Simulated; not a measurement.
## Geometry relaxation of Sn$_{4}$O$_{9}$ (part 1 of 6)

Sn$_{4}$O$_{9}$ (slab, 26 atoms in the cell), computed with DFT PBEsol, scalar-relativistic, plane waves, PAW, PAW set soft_1, spin-polarised.

The structure derives from an entry of the Crystallography Open Database. The input holds or restrains some coordinates. It belongs to a series of runs on one base structure; here: end point A relaxed. Figures and captions count atoms from 1; the log counts them from 0 in places.

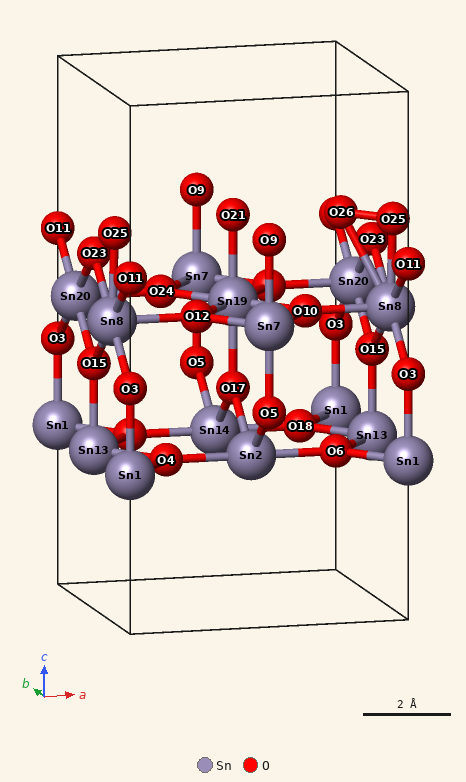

The structure as given in the input (ball-and-stick view of the cell of the calculation, with the vacuum cut short, seen slightly off an axis; atoms are numbered from 1 in the order of the input). An atom can appear more than once, as a periodic image.

The input
```yaml
crystal:
  lattice:
    - [6.697376, 0.0, 0.0]
    - [0.0, 6.37452, 0.0]
    - [0.0, 0.0, 17.393397]
  atoms:
    - { symbol: Sn, position: [0.0, 0.0, 0.0574931] }
    - { symbol: Sn, position: [0.5, 0.25, 0.0574931] }
    - { symbol: O, position: [1.0, 0.0, 0.1750497] }
    - { symbol: O, position: [0.1947, 0.25, 0.0574931] }
    - { symbol: O, position: [0.5, 0.0, 0.1324629] }
    - { symbol: O, position: [0.8053, 0.25, 0.0574931] }
    - { symbol: Sn, position: [0.5, 0.0, 0.2500195] }
    - { symbol: Sn, position: [0.0, 0.25, 0.2500195] }
    - { symbol: O, position: [0.5, 0.0, 0.3675761] }
    - { symbol: O, position: [0.6947, 0.25, 0.2500195] }
    - { symbol: O, position: [1.0, 0.0, 0.3249893] }
    - { symbol: O, position: [0.3053, 0.25, 0.2500195] }
    - { symbol: Sn, position: [0.0, 0.5, 0.0574931] }
    - { symbol: Sn, position: [0.5, 0.75, 0.0574931] }
    - { symbol: O, position: [1.0, 0.5, 0.1750497] }
    - { symbol: O, position: [0.1947, 0.75, 0.0574931] }
    - { symbol: O, position: [0.5, 0.5, 0.1324629] }
    - { symbol: O, position: [0.8053, 0.75, 0.0574931] }
    - { symbol: Sn, position: [0.5, 0.5, 0.2500195] }
    - { symbol: Sn, position: [0.0, 0.75, 0.2500195] }
    - { symbol: O, position: [0.5, 0.5, 0.3675761] }
    - { symbol: O, position: [0.6947, 0.75, 0.2500195] }
    - { symbol: O, position: [1.0, 0.5, 0.3249893] }
    - { symbol: O, position: [0.3053, 0.75, 0.2500195] }
    - { symbol: O, position: [0.0056654, 0.234427, 0.3704507], spin: 1.0 }
    - { symbol: O, position: [-0.1468005, 0.3656505, 0.3733254] }
magnetization:
  spin_polarized: true
basis:
  ecutwfc: 420.0
kpoints:
  mp_grid: { grid: [2, 2, 1] }
hamiltonian:
  xc: pbesol
  pseudopotentials: { kind: paw, paw: { folder: soft_1 } }
scf:
  occupations: { method: gaussian, width: 0.05 }
  lower_state_search: "off"
relax:
  f_tol: 0.03
  max_steps: 60
  adjacent_minimum: "off"
  constraints: [{ sites: [0, 1, 3, 4, 5, 12, 13, 15, 16, 17] }]
output:
  write_density: true
  write_potential: true
  elf: true
  volumetric_format: npy
```

Launched with:
```bash
dft run input.yaml --threads 4 --pin off --max-ram 10240MiB --backend cpu --events-out ev --progress --plain --runs-dir out
```

The program's output
```
Warning: [file] the record states the generating functional pbe (its physics header spells it `PBE`), which answers neither for hamiltonian.xc's functional nor for the pbesol family's — results may be inconsistent (PPs are generated against a specific XC)
Warning: [file] the record states the generating functional pbe (its physics header spells it `PBE`), which answers neither for hamiltonian.xc's functional nor for the pbesol family's — results may be inconsistent (PPs are generated against a specific XC)
Engine: dft, x86_64-unknown-linux-gnu
Pseudopotentials: kind: paw
Pseudopotential: Sn, paw, valence charge 14, recommended cutoff 420 eV (normal), [file]
Pseudopotential: O, paw, valence charge 6, recommended cutoff 420 eV (normal), [file]
Functional definition: PBEsol
  exchange = pbesol_x
  correlation = pbesol_c
Crystal: 26 atoms, lattice volume = 742.569 Å³
Basis set: ecut = 420 eV, 14537 PW (Γ), exchange–correlation on 90×90×240 points (8 copies of the dense FFT grid, shifted against one another)
Bands: 137, of which v1, the nominal top of the filled ones, is band 110 counted from 1 (109 counted from 0)
Symmetry: 1 space group operations
Space group: P1 (ITA 1), of the structure as read, at distance tolerance 9.1e-5 Å
Magnetic group: BNS 1.1 (UNI 1), of the structure as read, at distance tolerance 9.1e-5 Å
k-points: 4
Non-local potential: Sn, projectors of the file, l = 0: 2, l = 1: 2, l = 2: 2, l = 3: 1
Non-local potential: O, projectors of the file, l = 0: 2, l = 1: 2, l = 2: 1
PAW form: soft (Blöchl's): semilocal exchange-correlation on the pseudo side does not see the compensation charge
PAW frozen core: Sn, regenerated for the run's functional, and the local potential with it (the file was generated under x = pbe(κ = 0.804, μ = 0.2195149727645171), c = pbe(β = 0.06672455060314922))
PAW frozen core: O, regenerated for the run's functional, and the local potential with it (the file was generated under x = pbe(κ = 0.804, μ = 0.2195149727645171), c = pbe(β = 0.06672455060314922))
PAW one-centre angular grid: Sn, 590 points (default); XC on 64 Gauss nodes
PAW one-centre angular grid: O, 110 points (default); XC on 64 Gauss nodes
Initial density: superposition of atomic densities (neutral atoms: chi_scale 0, normalization atom)
Starting moments: Σ|m| = 1 μB on 1 of 26 sites
Initial wavefunctions: pseudopotential atomic-orbital guess
Functional: x = pbesol(κ = 0.804, μ = 0.12345679012345678), c = pbesol(β = 0.046)
SCF iter   1: F=—  HF=-57697.163201 eV  |F-HF|=—  |Δ(HF+E_count)|=         —  Δρ=5.55e-2 (↑5.55e-2 ↓5.47e-2)  dr2=1.27e2  dr2_m=5.15e-1  M=0.041 μB ∫|m|=0.408 μB  β_m=0.30  ethr=3.10e-3  ⟨swp⟩=7.1  Hψ=4857  notcnv=0  defer=54
preconditioner: auto → Resta (q_TF=auto, 2.228 Å⁻¹)  ε∞=2.2  [insulator: Δε(μ)=0.101 eV  Ē_g=18.257 eV  σ=0.050 eV  W_gap=0.83  n_scr=140 (ndim 8)  ℏωp=20.2 eV  f_vac=0.527  D(μ)=3.49/eV (n_scr^D=4)  ε∞_Penn≈2.2  vacuum switching on, ρ_ref=2.4e-2 e/Å³]
spin=Collinear: Resta preconditioning applied to the charge; magnetization (m = ρ↑ − ρ↓) channel mixes plain (no charge-response kernel on spin).
SCF iter   2: F=—  HF=-57685.114155 eV  |F-HF|=—  |Δ(HF+E_count)|=    1.20e1  Δρ=6.46e-2 (↑6.35e-2 ↓6.46e-2)  dr2=3.39e2  dr2_m=2.52e-1  M=0.253 μB ∫|m|=0.533 μB  β_m=0.30  ethr=3.10e-3  ⟨swp⟩=4.0  Hψ=2607  notcnv=0  defer=164
SCF iter   3: F=—  HF=-57684.789947 eV  |F-HF|=—  |Δ(HF+E_count)|=   3.24e-1  Δρ=3.50e-2 (↑3.47e-2 ↓3.50e-2)  dr2=1.26e2  dr2_m=1.38e-1  M=0.500 μB ∫|m|=0.636 μB  β_m=0.30  ethr=3.10e-3  ⟨swp⟩=3.0  Hψ=2403  notcnv=0  defer=164
SCF iter   4: F=—  HF=-57676.987087 eV  |F-HF|=—  |Δ(HF+E_count)|=    7.80e0  Δρ=3.59e-2 (↑3.59e-2 ↓3.14e-2)  dr2=5.79e1  dr2_m=1.35e-1  M=0.157 μB ∫|m|=0.310 μB  β_m=0.30  ethr=3.10e-3  ⟨swp⟩=3.2  Hψ=1796  notcnv=0  defer=158
SCF iter   5: F=—  HF=-57673.509365 eV  |F-HF|=—  |Δ(HF+E_count)|=    3.48e0  Δρ=2.30e-2 (↑2.30e-2 ↓2.20e-2)  dr2=4.12e1  dr2_m=1.23e-1  M=0.000 μB ∫|m|=0.190 μB  β_m=0.30  ethr=3.10e-3  ⟨swp⟩=2.4  Hψ=1585  notcnv=0  defer=167
SCF iter   6: F=—  HF=-57670.751229 eV  |F-HF|=—  |Δ(HF+E_count)|=    2.76e0  Δρ=2.94e-2 (↑2.94e-2 ↓2.85e-2)  dr2=4.38e1  dr2_m=5.22e-2  M=0.487 μB ∫|m|=0.542 μB  β_m=0.30  ethr=3.10e-3  ⟨swp⟩=3.0  Hψ=1392  notcnv=0  defer=162
SCF iter   7: F=—  HF=-57674.396494 eV  |F-HF|=—  |Δ(HF+E_count)|=    3.65e0  Δρ=4.13e-2 (↑4.12e-2 ↓4.13e-2)  dr2=9.77e1  dr2_m=2.62e-2  M=0.239 μB ∫|m|=0.312 μB  β_m=0.30  ethr=3.10e-3  ⟨swp⟩=2.6  Hψ=1795  notcnv=0  defer=146
SCF iter   8: F=—  HF=-57670.630923 eV  |F-HF|=—  |Δ(HF+E_count)|=    3.77e0  Δρ=1.94e-2 (↑1.94e-2 ↓1.80e-2)  dr2=2.90e1  dr2_m=5.81e-2  M=0.012 μB ∫|m|=0.138 μB  β_m=0.30  ethr=3.10e-3  ⟨swp⟩=2.5  Hψ=1749  notcnv=0  defer=154
SCF iter   9: F=—  HF=-57670.325209 eV  |F-HF|=—  |Δ(HF+E_count)|=   3.06e-1  Δρ=2.33e-2 (↑2.28e-2 ↓2.33e-2)  dr2=3.17e1  dr2_m=1.77e-2  M=0.188 μB ∫|m|=0.233 μB  β_m=0.30  ethr=3.10e-3  ⟨swp⟩=1.9  Hψ=1282  notcnv=0  defer=158
SCF iter  10: F=—  HF=-57669.775940 eV  |F-HF|=—  |Δ(HF+E_count)|=   5.49e-1  Δρ=8.26e-3 (↑8.26e-3 ↓6.58e-3)  dr2=1.94e0  dr2_m=2.45e-2  M=0.019 μB ∫|m|=0.119 μB  β_m=0.30  ethr=3.10e-3  ⟨swp⟩=1.9  Hψ=1245  notcnv=0  defer=146
SCF iter  11: F=—  HF=-57669.667965 eV  |F-HF|=—  |Δ(HF+E_count)|=   1.08e-1  Δρ=4.95e-3 (↑4.95e-3 ↓3.13e-3)  dr2=6.75e-1  dr2_m=1.39e-2  M=0.089 μB ∫|m|=0.157 μB  β_m=0.30  ethr=8.82e-4  ⟨swp⟩=2.4  Hψ=1038  notcnv=0  defer=148
SCF iter  12: F=—  HF=-57669.910985 eV  |F-HF|=—  |Δ(HF+E_count)|=   2.43e-1  Δρ=2.09e-2 (↑1.92e-2 ↓2.09e-2)  dr2=1.65e1  dr2_m=9.89e-3  M=0.107 μB ∫|m|=0.167 μB  β_m=0.30  ethr=3.07e-4  ⟨swp⟩=2.4  Hψ=1269  notcnv=0  defer=158
Mixer restart at iter 12: flushing history
spin-set hold released at iteration 12 (site moments contracting): the magnetisation degrees of freedom join the quasi-Newton model from the next iteration; the mixer history was flushed
SCF iter  13: F=—  HF=-57675.684863 eV  |F-HF|=—  |Δ(HF+E_count)|=    5.77e0  Δρ=3.89e-2 (↑3.50e-2 ↓3.89e-2)  dr2=5.93e1  dr2_m=1.01e-1  M=0.515 μB ∫|m|=0.527 μB  β_m=0.16  ethr=3.07e-4  ⟨swp⟩=4.4  Hψ=2903  notcnv=0  defer=158  recentre
SCF iter  14: F=—  HF=-57671.647549 eV  |F-HF|=—  |Δ(HF+E_count)|=    4.04e0  Δρ=2.13e-2 (↑2.10e-2 ↓2.13e-2)  dr2=3.61e1  dr2_m=9.87e-3  M=0.000 μB ∫|m|=0.069 μB  β_m=0.13  ethr=3.07e-4  ⟨swp⟩=3.8  Hψ=2334  notcnv=0  defer=158
SCF iter  15: F=—  HF=-57670.404206 eV  |F-HF|=—  |Δ(HF+E_count)|=    1.24e0  Δρ=1.50e-2 (↑1.36e-2 ↓1.50e-2)  dr2=8.86e0  dr2_m=7.15e-2  M=0.322 μB ∫|m|=0.357 μB  β_m=0.20  ethr=3.07e-4  ⟨swp⟩=2.5  Hψ=1739  notcnv=0  defer=166
SCF iter  16: F=—  HF=-57669.699429 eV  |F-HF|=—  |Δ(HF+E_count)|=   7.05e-1  Δρ=1.04e-2 (↑6.71e-3 ↓1.04e-2)  dr2=1.59e0  dr2_m=2.31e-1  M=0.534 μB ∫|m|=0.598 μB  β_m=0.26  ethr=3.07e-4  ⟨swp⟩=2.8  Hψ=1582  notcnv=0  defer=166
SCF iter  17: F=—  HF=-57669.672885 eV  |F-HF|=—  |Δ(HF+E_count)|=   2.65e-2  Δρ=7.04e-3 (↑5.75e-3 ↓7.04e-3)  dr2=8.43e-2  dr2_m=2.37e-1  M=0.809 μB ∫|m|=0.859 μB  β_m=0.63  ethr=3.07e-4  ⟨swp⟩=2.2  Hψ=1286  notcnv=0  defer=155
SCF iter  18: F=—  HF=-57669.820925 eV  |F-HF|=—  |Δ(HF+E_count)|=   1.48e-1  Δρ=1.46e-2 (↑5.56e-3 ↓1.46e-2)  dr2=2.19e0  dr2_m=4.91e-1  M=1.168 μB ∫|m|=1.244 μB  β_m=0.45  ethr=3.83e-5  ⟨swp⟩=2.6  Hψ=1459  notcnv=0  defer=155  recentre
SCF iter  19: F=—  HF=-57669.792708 eV  |F-HF|=—  |Δ(HF+E_count)|=   2.82e-2  Δρ=1.54e-2 (↑5.66e-3 ↓1.54e-2)  dr2=2.01e0  dr2_m=5.05e-1  M=0.997 μB ∫|m|=1.105 μB  β_m=0.22  ethr=3.83e-5  ⟨swp⟩=2.1  Hψ=1390  notcnv=0  defer=155
SCF iter  20: F=—  HF=-57669.858825 eV  |F-HF|=—  |Δ(HF+E_count)|=   6.61e-2  Δρ=1.29e-2 (↑5.57e-3 ↓1.29e-2)  dr2=1.44e0  dr2_m=3.29e-1  M=1.068 μB ∫|m|=1.231 μB  β_m=0.21  ethr=3.83e-5  ⟨swp⟩=2.6  Hψ=1642  notcnv=0  defer=150
SCF iter  21: F=—  HF=-57670.240502 eV  |F-HF|=—  |Δ(HF+E_count)|=   3.82e-1  Δρ=1.49e-2 (↑1.33e-2 ↓1.49e-2)  dr2=6.71e0  dr2_m=3.90e-1  M=1.516 μB ∫|m|=1.607 μB  β_m=0.04  ethr=3.83e-5  ⟨swp⟩=3.0  Hψ=1914  notcnv=0  defer=150  recentre
SCF iter  22: F=—  HF=-57669.891142 eV  |F-HF|=—  |Δ(HF+E_count)|=   3.49e-1  Δρ=1.31e-2 (↑5.17e-3 ↓1.31e-2)  dr2=2.08e0  dr2_m=3.17e-1  M=1.208 μB ∫|m|=1.454 μB  β_m=0.33  ethr=3.83e-5  ⟨swp⟩=2.5  Hψ=1647  notcnv=0  defer=156
SCF iter  23: F=—  HF=-57670.016619 eV  |F-HF|=—  |Δ(HF+E_count)|=   1.25e-1  Δρ=1.69e-2 (↑5.65e-3 ↓1.69e-2)  dr2=5.68e0  dr2_m=3.22e-1  M=1.993 μB ∫|m|=2.250 μB  β_m=0.74  ethr=3.83e-5  ⟨swp⟩=3.0  Hψ=2300  notcnv=0  defer=156  recentre
SCF iter  24: F=—  HF=-57669.978650 eV  |F-HF|=—  |Δ(HF+E_count)|=   3.80e-2  Δρ=9.10e-3 (↑9.10e-3 ↓6.64e-3)  dr2=6.02e-1  dr2_m=2.72e-1  M=2.251 μB ∫|m|=2.325 μB  β_m=0.71  ethr=3.83e-5  ⟨swp⟩=2.9  Hψ=1760  notcnv=0  defer=160
SCF iter  25: F=—  HF=-57670.151399 eV  |F-HF|=—  |Δ(HF+E_count)|=   1.73e-1  Δρ=2.07e-2 (↑7.47e-3 ↓2.07e-2)  dr2=3.23e0  dr2_m=1.07e0  M=2.041 μB ∫|m|=2.165 μB  β_m=0.81  ethr=3.83e-5  ⟨swp⟩=2.0  Hψ=1607  notcnv=0  defer=160  recentre
SCF iter  26: F=—  HF=-57670.638917 eV  |F-HF|=—  |Δ(HF+E_count)|=   4.88e-1  Δρ=2.39e-2 (↑1.01e-2 ↓2.39e-2)  dr2=8.29e0  dr2_m=1.03e0  M=2.187 μB ∫|m|=2.331 μB  β_m=0.57  ethr=3.83e-5  ⟨swp⟩=3.6  Hψ=2437  notcnv=0  defer=160
SCF iter  27: F=—  HF=-57670.629233 eV  |F-HF|=—  |Δ(HF+E_count)|=   9.68e-3  Δρ=2.40e-2 (↑7.82e-3 ↓2.40e-2)  dr2=8.22e0  dr2_m=1.09e0  M=3.103 μB ∫|m|=3.143 μB  β_m=0.42  ethr=3.83e-5  ⟨swp⟩=3.8  Hψ=2626  notcnv=0  defer=160
SCF iter  28: F=—  HF=-57670.289209 eV  |F-HF|=—  |Δ(HF+E_count)|=   3.40e-1  Δρ=2.02e-2 (↑7.32e-3 ↓2.02e-2)  dr2=5.05e0  dr2_m=8.62e-1  M=3.000 μB ∫|m|=3.049 μB  β_m=0.36  ethr=3.83e-5  ⟨swp⟩=2.8  Hψ=1672  notcnv=0  defer=154
[...]
Mixer restart at iter 64: flushing history
  greatest PAW one-centre occupation: 0.997 electrons in one spin orbital (limit 2), on the Sn atom at site 7 (counted from 0), in its partial waves of l = 2
relax step   1: F+E_penalty+E_count = -57670.32655982 eV  Δ(F+E_penalty+E_count) = +0.000e0 eV  max|allowed force component| = 6.117e0 eV/Å  Δτ_max = 0.0000 Å  (69 SCF iters, dr2 threshold 2.25e-5 eV, accepted)
Initial density: handed on by an earlier stage of this run
Starting moments: Σ|m| = 1 μB on 1 of 26 sites; this step starts from the density that it was given
Initial wavefunctions: those handed on with the density
preconditioner: auto → LDOS  [metal: Δε(μ)=0.028 eV  Ē_g=17.666 eV  σ=0.050 eV  W_gap=0.31  n_scr=140 (ndim 8)  ℏωp=20.2 eV  f_vac=0.536  D(μ)=5.80/eV (n_scr^D=22)]
spin=Collinear: LDOS preconditioning applied to the charge; magnetization (m = ρ↑ − ρ↓) channel mixes plain (no charge-response kernel on spin).
relax step   2: F+E_penalty+E_count = -57672.00275825 eV  Δ(F+E_penalty+E_count) = -1.676e0 eV  max|allowed force component| = 3.983e0 eV/Å  Δτ_max = 0.1923 Å  (12 SCF iters, dr2 threshold 1.00e-4 eV, accepted)
preconditioner: auto → LDOS  [metal: Δε(μ)=0.012 eV  Ē_g=17.666 eV  σ=0.050 eV  W_gap=0.13  n_scr=140 (ndim 8)  ℏωp=20.2 eV  f_vac=0.534  D(μ)=5.60/eV (n_scr^D=18)]
spin=Collinear: LDOS preconditioning applied to the charge; magnetization (m = ρ↑ − ρ↓) channel mixes plain (no charge-response kernel on spin).
relax step   3: F+E_penalty+E_count = -57672.89419957 eV  Δ(F+E_penalty+E_count) = -8.914e-1 eV  max|allowed force component| = 2.370e0 eV/Å  Δτ_max = 0.1949 Å  (19 SCF iters, dr2 threshold 1.00e-4 eV, accepted)
preconditioner: auto → Resta (q_TF=auto, 2.228 Å⁻¹)  ε∞=2.3  [insulator: Δε(μ)=0.079 eV  Ē_g=17.680 eV  σ=0.050 eV  W_gap=0.62  n_scr=140 (ndim 8)  ℏωp=20.2 eV  f_vac=0.532  D(μ)=11.00/eV (n_scr^D=56)  ε∞_Penn≈2.3  vacuum switching on, ρ_ref=2.3e-2 e/Å³]
spin=Collinear: Resta preconditioning applied to the charge; magnetization (m = ρ↑ − ρ↓) channel mixes plain (no charge-response kernel on spin).
preconditioner: auto → LDOS  [metal: Δε(μ)=0.027 eV  Ē_g=17.639 eV  σ=0.050 eV  W_gap=0.29  n_scr=140 (ndim 8)  ℏωp=20.2 eV  f_vac=0.532  D(μ)=5.97/eV (n_scr^D=22)]
spin=Collinear: LDOS preconditioning applied to the charge; magnetization (m = ρ↑ − ρ↓) channel mixes plain (no charge-response kernel on spin).
relax step   4: F+E_penalty+E_count = -57673.55164975 eV  Δ(F+E_penalty+E_count) = -6.575e-1 eV  max|allowed force component| = 2.264e0 eV/Å  Δτ_max = 0.1990 Å  (21 SCF iters, dr2 threshold 1.00e-4 eV, accepted)
preconditioner: auto → LDOS  [metal: Δε(μ)=0.032 eV  Ē_g=17.606 eV  σ=0.050 eV  W_gap=0.32  n_scr=140 (ndim 8)  ℏωp=20.2 eV  f_vac=0.529  D(μ)=9.65/eV (n_scr^D=48)]
spin=Collinear: LDOS preconditioning applied to the charge; magnetization (m = ρ↑ − ρ↓) channel mixes plain (no charge-response kernel on spin).
preconditioner: auto → Resta (q_TF=auto, 2.228 Å⁻¹)  ε∞=2.3  [insulator: Δε(μ)=0.066 eV  Ē_g=17.586 eV  σ=0.050 eV  W_gap=0.57  n_scr=140 (ndim 8)  ℏωp=20.2 eV  f_vac=0.530  D(μ)=11.82/eV (n_scr^D=56)  ε∞_Penn≈2.3  vacuum switching on, ρ_ref=2.2e-2 e/Å³]
spin=Collinear: Resta preconditioning applied to the charge; magnetization (m = ρ↑ − ρ↓) channel mixes plain (no charge-response kernel on spin).
relax step   5: F+E_penalty+E_count = -57673.98769074 eV  Δ(F+E_penalty+E_count) = -4.360e-1 eV  max|allowed force component| = 1.806e0 eV/Å  Δτ_max = 0.2000 Å  (19 SCF iters, dr2 threshold 1.00e-4 eV, accepted)
preconditioner: auto → LDOS  [metal: Δε(μ)=0.007 eV  Ē_g=17.571 eV  σ=0.050 eV  W_gap=0.08  n_scr=140 (ndim 8)  ℏωp=20.2 eV  f_vac=0.528  D(μ)=15.19/eV (n_scr^D=80)]
spin=Collinear: LDOS preconditioning applied to the charge; magnetization (m = ρ↑ − ρ↓) channel mixes plain (no charge-response kernel on spin).
relax step   6: F+E_penalty+E_count = -57674.32512443 eV  Δ(F+E_penalty+E_count) = -3.374e-1 eV  max|allowed force component| = 8.417e-1 eV/Å  Δτ_max = 0.1949 Å  (20 SCF iters, dr2 threshold 1.00e-4 eV, accepted)
preconditioner: auto → LDOS  [metal: Δε(μ)=0.010 eV  Ē_g=17.481 eV  σ=0.050 eV  W_gap=0.12  n_scr=140 (ndim 8)  ℏωp=20.2 eV  f_vac=0.525  D(μ)=15.04/eV (n_scr^D=80)]
spin=Collinear: LDOS preconditioning applied to the charge; magnetization (m = ρ↑ − ρ↓) channel mixes plain (no charge-response kernel on spin).
relax step   7: F+E_penalty+E_count = -57674.47012477 eV  Δ(F+E_penalty+E_count) = -1.450e-1 eV  max|allowed force component| = 3.622e-1 eV/Å  Δτ_max = 0.1949 Å  (16 SCF iters, dr2 threshold 1.00e-4 eV, accepted)
preconditioner: auto → LDOS  [metal: Δε(μ)=0.005 eV  Ē_g=17.449 eV  σ=0.050 eV  W_gap=0.05  n_scr=140 (ndim 8)  ℏωp=20.2 eV  f_vac=0.525  D(μ)=12.07/eV (n_scr^D=56)]
spin=Collinear: LDOS preconditioning applied to the charge; magnetization (m = ρ↑ − ρ↓) channel mixes plain (no charge-response kernel on spin).
```

Run time: the PBEsol relaxation behind this (26 atoms in its input) took 7 min (wall time) on 4 threads of AMD EPYC 9R45 (Zen 5), with a peak memory of 3.1 GiB. The host was shared, and the program was a development build.
